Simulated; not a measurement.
# Bands of Se along high-symmetry lines by PBE and r²SCAN

Selenium (Se), trigonal, space group P3₂21 (No. 154), a = 4.355 Å and c = 4.949 Å. The same cell and path were run with PBE and r²SCAN. Each set has its zero at its own valence-band top.

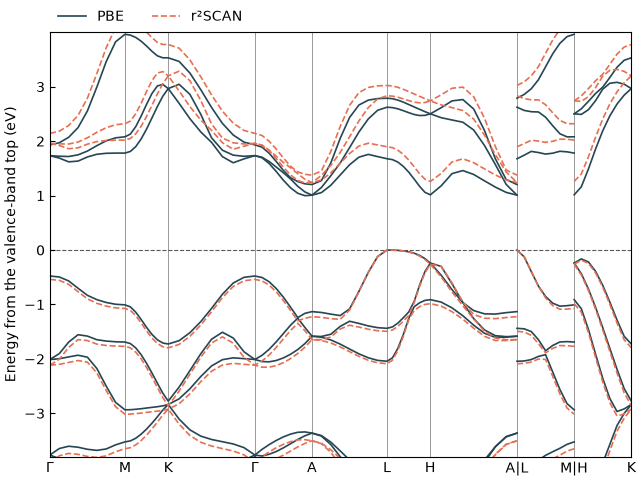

| functional | gap on the path (eV) | smallest vertical gap (eV) | valence top | conduction bottom |
| --- | --- | --- | --- | --- |
| PBE | 1.00 | 1.22 | L | between A and Γ (about 13 % of the way from A) |
| r²SCAN | 1.23 | 1.48 | L | between A and Γ (about 13 % of the way from A) |

r²SCAN gives the widest gap on this path, 1.23 eV, and PBE the narrowest, 1.00 eV: 0.23 eV apart. Both band edges stay at the same points. The run leaves out spin–orbit coupling, which splits some of these bands by up to a few tenths of an eV.

Unless a measurement is named, the values are calculated.

Run times and hardware (Se, 3 atoms, k-mesh 9×9×6), all on 2 threads of AMD EPYC 9R45 (Zen 5), shared host:

| run | level | cutoff | dense mesh | wall time |
| --- | --- | --- | --- | --- |
| relaxation of atoms | PBE | 420 eV | – | 9 s |
| SCF, dense-mesh levels and bands, from a saved state | PBE | 420 eV | 18×18×12 | 11 s |
| SCF | r2SCAN | 500 eV | – | 4.1 s |
| SCF, dense-mesh levels and bands, from a saved state | r2SCAN | 500 eV | 18×18×10 | 16 s |
